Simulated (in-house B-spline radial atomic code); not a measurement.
**Tb²⁷⁺: ionisation energy by several methods**

How far do functionals differ on the ionisation energy of Tb²⁷⁺? Each run solves Tb²⁷⁺ and then the next ion ([Kr] 4d1).

Method: scalar-relativistic (X2C), several functionals, spin-polarised, exact exchange averaged over the configuration; spherical all-electron atom at the radial basis limit. Code: in-house B-spline radial atomic code version 1.

### Step 1. The atom as given

| Quantity | Value |
| --- | --- |
| element | terbium (Z = 65) |
| charge | +27 |
| electrons | 38 |
| configuration | [Kr] 4d2 |
| nucleus | Fermi, rms radius 5.060 fm |

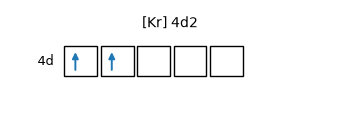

Outer shells as boxes.

Where spins are not typed, each open shell is filled with up spins first.

### Step 2. HSE06

The run's settings:

```ini
Z = 65
electrons = 38.0
configuration = [Kr] 4d2
hamiltonian = x2c
method = hse06
spin_polarised = True
nucleus = fermi
rms_radius = 5.06
mass_number = 159
atomic_mass = 158.925353707
speed_of_light = 137.035999084
exact_exchange = averaged over the configuration
```

Command:

```sh
$ python run_scf.py task.json out
```

task.json lists these runs, among others, and the program works through them in turn.

From the run's result record (rounded, not every field):

```text
status: converged
scf [iteration, energy, orbital gradient]:
  - [1, -11277.8966174, 5.3]
  - [2, -11352.600735, 1.38]
  - [3, -11357.6529245, 0.511]
  - [4, -11358.3644534, 0.187]
  - [5, -11358.4681361, 0.05]
  - [6, -11358.4763632, 0.00062]
  - [7, -11358.4763647, 1.6e-05]
  - [8, -11358.4763647, 2.53e-07]
energy [hartree]: {"total": -11358.4763647, "kinetic": 12463.0292479, "nuclear": -26640.9566259, "coulomb": 3043.70592853, "exact_exchange": -54.7269432311, "xc": -169.527972025}
orbitals [hartree, bohr; first row names the columns]:
  - ["name", "occ", "eps", "<r>", "<r^2>", "<1/r>", "r_max"]
  - ["1s up", 1.0, -1939.3837, 0.02078, 0.00059857, 78.586, 0.012782]
  - ["1s down", 1.0, -1939.3829, 0.02078, 0.00059856, 78.586, 0.012782]
  - ["2s up", 1.0, -350.92954, 0.090749, 0.0097878, 18.172, 0.077328]
  - ["2s down", 1.0, -350.8506, 0.090741, 0.0097864, 18.174, 0.077321]
  - ["2p up", 3.0, -316.0949, 0.08041, 0.0079086, 15.959, 0.06233]
  - ["2p down", 3.0, -316.02617, 0.0804, 0.0079066, 15.961, 0.062323]
  - ["3s up", 1.0, -103.71067, 0.23693, 0.064228, 6.5882, 0.21894]
  - ["3s down", 1.0, -103.67626, 0.23685, 0.064172, 6.5893, 0.21895]
  - ["3p up", 3.0, -92.856294, 0.23506, 0.064061, 5.9792, 0.21453]
  - ["3p down", 3.0, -92.816524, 0.23496, 0.06399, 5.9804, 0.21454]
  - ["3d up", 5.0, -78.633627, 0.21366, 0.053461, 5.6153, 0.17516]
  - ["3d down", 5.0, -78.561058, 0.21365, 0.053441, 5.6142, 0.17528]
  - ["4s up", 1.0, -43.680759, 0.498, 0.27851, 2.9812, 0.48301]
  - ["4s down", 1.0, -43.451431, 0.49819, 0.27877, 2.9798, 0.48282]
  - ["4p up", 3.0, -39.686732, 0.51298, 0.29725, 2.7465, 0.4964]
  - ["4p down", 3.0, -39.442071, 0.51344, 0.29781, 2.7433, 0.49632]
  - ["4d up", 2.0, -34.340419, 0.52041, 0.30925, 2.5442, 0.49682]
sum_r [bohr^k]: {"-1": 422.0008, "1": 9.842103, "2": 4.076243}
radius_at_0.001 [bohr]: 1.306
radius_enclosing_fraction [bohr]: {"0.5": 0.2056, "0.9": 0.5631, "0.99": 0.8352}
slater [hartree]:
  F0(4p up,4p up): 1.7469
  F2(4p up,4p up): 0.9157
  F0(4p up,4p down): 1.7462
  F2(4p up,4p down): 0.91525
  F0(4p up,4d up): 1.7332
  F2(4p up,4d up): 0.89398
  G1(4p up,4d up): 1.1186
  G3(4p up,4d up): 0.71525
  F0(4p down,4p down): 1.7454
  F2(4p down,4p down): 0.9148
  F0(4p down,4d up): 1.7324
  F2(4p down,4d up): 0.89358
  F0(4d up,4d up): 1.7236
  F2(4d up,4d up): 0.88328
  F4(4d up,4d up): 0.60161
ionisation_energy [hartree]: 34.9364672
```

It took 0.75 s on 1 thread, shared host.

The run also solves the next ion with the same method; the record keeps the difference, ionisation_energy. radius_at_0.001 is where the density falls to 0.001 electrons per bohr³.

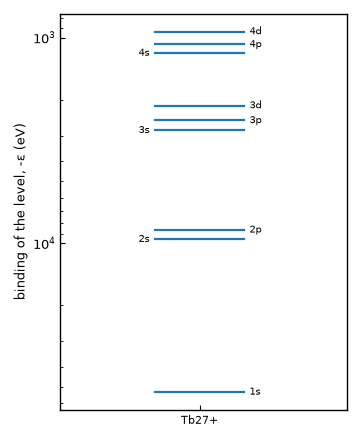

Orbital energies of this run on a logarithmic scale (up spins).

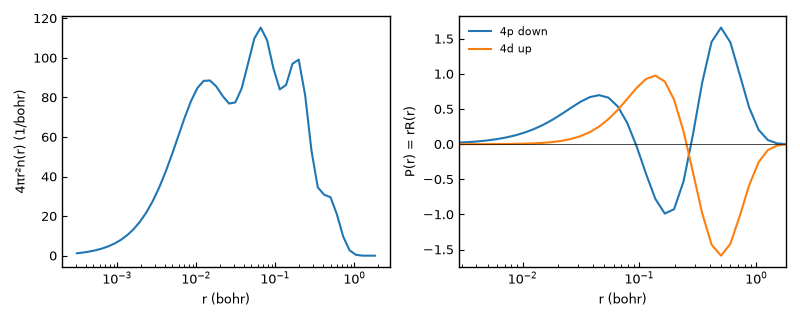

Radial density (left) and the radial functions of 4p down, 4d up (right).

On the record's full grid the radial density has clear maxima near r = 0.015, 0.065, 0.20 bohr.

### Step 3. B3LYP

The settings differ from step 2 so:

```diff
@@ -4,3 +4,3 @@
 hamiltonian = x2c
-method = hse06
+method = b3lyp
 spin_polarised = True
```

From the record:

```text
status: converged
scf [iteration, energy, orbital gradient]:
  - [1, -11278.3974724, 5.29]
  - [2, -11352.8752317, 1.43]
  - [3, -11358.1501879, 0.521]
  - [4, -11358.8831409, 0.188]
  - [5, -11358.9873693, 0.0523]
  - [6, -11358.9961106, 0.000634]
  - [7, -11358.9961122, 1.27e-05]
  - [8, -11358.9961122, 3.17e-07]
energy [hartree]: {"total": -11358.9961122, "kinetic": 12463.0451062, "nuclear": -26641.158214, "coulomb": 3043.93191271, "exact_exchange": -44.2331915965, "xc": -180.581725475}
orbitals [hartree, bohr; first row names the columns]:
  - ["name", "occ", "eps", "<r>"]
  - ["1s up", 1.0, -1938.431, 0.020783]
  - ["1s down", 1.0, -1938.4297, 0.020783]
  - ["2s up", 1.0, -350.5732, 0.090761]
  - ["2s down", 1.0, -350.49801, 0.090755]
  - ["2p up", 3.0, -315.84325, 0.080404]
  - ["2p down", 3.0, -315.77797, 0.080395]
  - ["3s up", 1.0, -103.52727, 0.23707]
  - ["3s down", 1.0, -103.48972, 0.23698]
  - ["3p up", 3.0, -92.719183, 0.23516]
  - ["3p down", 3.0, -92.677015, 0.23506]
  - ["3d up", 5.0, -78.546026, 0.21367]
  - ["3d down", 5.0, -78.476336, 0.21365]
  - ["4s up", 1.0, -43.613092, 0.49794]
  - ["4s down", 1.0, -43.397173, 0.49805]
  - ["4p up", 3.0, -39.645399, 0.5129]
  - ["4p down", 3.0, -39.416978, 0.51323]
  - ["4d up", 2.0, -34.321127, 0.52026]
sum_r [bohr^k]: {"-1": 422.0007, "1": 9.841734, "2": 4.076309}
ionisation_energy [hartree]: 34.9443821
```

Run time: 0.42 s. Hardware: 1 thread, shared host.

### Step 4. TPSSh

The settings differ from step 3 so:

```diff
@@ -4,3 +4,3 @@
 hamiltonian = x2c
-method = b3lyp
+method = tpssh
 spin_polarised = True
```

From the record:

```text
status: converged
scf [iteration, energy, orbital gradient]:
  - [1, -11358.6045351, 0.11]
  - [2, -11358.6087752, 0.0016]
  - [3, -11358.6087808, 0.000641]
  - [4, -11358.6087816, 0.000265]
  - [5, -11358.6087817, 4.81e-05]
  - [6, -11358.6087817, 5.05e-06]
  - [7, -11358.6087817, 1.15e-07]
energy [hartree]: {"total": -11358.6087817, "kinetic": 12462.834943, "nuclear": -26640.5705555, "coulomb": 3043.68124727, "exact_exchange": -22.1168690783, "xc": -202.43754736}
orbitals [hartree, bohr; first row names the columns]:
  - ["name", "occ", "eps", "<r>"]
  - ["1s up", 1.0, -1937.7164, 0.020777]
  - ["1s down", 1.0, -1937.7164, 0.020777]
  - ["2s up", 1.0, -349.97003, 0.090737]
  - ["2s down", 1.0, -349.90534, 0.09073]
  - ["2p up", 3.0, -315.22217, 0.080397]
  - ["2p down", 3.0, -315.16738, 0.080388]
  - ["3s up", 1.0, -103.28452, 0.23696]
  - ["3s down", 1.0, -103.26152, 0.2369]
  - ["3p up", 3.0, -92.47058, 0.23513]
  - ["3p down", 3.0, -92.439265, 0.23506]
  - ["3d up", 5.0, -78.310153, 0.21373]
  - ["3d down", 5.0, -78.24776, 0.21372]
  - ["4s up", 1.0, -43.525299, 0.49799]
  - ["4s down", 1.0, -43.313464, 0.49817]
  - ["4p up", 3.0, -39.57364, 0.51288]
  - ["4p down", 3.0, -39.356209, 0.51329]
  - ["4d up", 2.0, -34.233694, 0.52033]
sum_r [bohr^k]: {"-1": 421.9918, "1": 9.842388, "2": 4.075908}
ionisation_energy [hartree]: 34.9352044
```

Wall time 0.44 s (1 thread, shared host).

Meta-GGA runs start from a PBE run whose iterations are not counted.

### Step 5. Results

| method | rung | total energy (hartree) | ΔSCF (eV) | −ε highest (eV) | ΔSCF less tabulated (eV) |
| --- | --- | --- | --- | --- | --- |
| B3LYP | global hybrid | -11358.9961 | 950.89 | 933.93 (4d up) | -3.11 |
| TPSSh | global hybrid | -11358.6088 | 950.64 | 931.55 (4d up) | -3.36 |
| HSE06 | range-separated hybrid | -11358.4764 | 950.67 | 934.45 (4d up) | -3.33 |

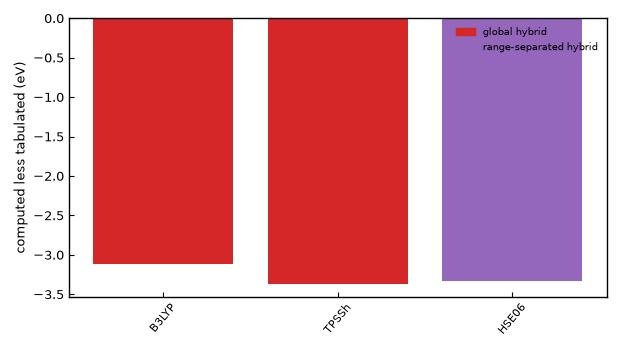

Error of each method against the tabulated value; one colour a rung.

What this shows: Tables give 954 ± 4 eV (tabulated theoretical; NIST Atomic Spectra Database) for the ionisation energy. B3LYP misses by -3.11 eV, the least, and TPSSh by -3.36 eV (0.35 %), the most. The table's own uncertainty is as large as these misses, so the order means little. All methods miss on the same side by much the same amount, which points to something that they share. Relativistic terms that these runs lack can be as large as the gaps between close methods, so the nearest may be so by luck. Spin-orbit coupling is left out. Open shells are averaged (over orientations, and over spins where the run is restricted), while tables refer to the lowest levels.

What each method cost (CPU seconds, one thread, shared host; runs marked * also made radial tables):

| method | CPU time | miss (eV) |
| --- | --- | --- |
| B3LYP* | 0.42 s | -3.11 |
| TPSSh | 0.44 s | -3.36 |
| HSE06* | 0.75 s | -3.33 |
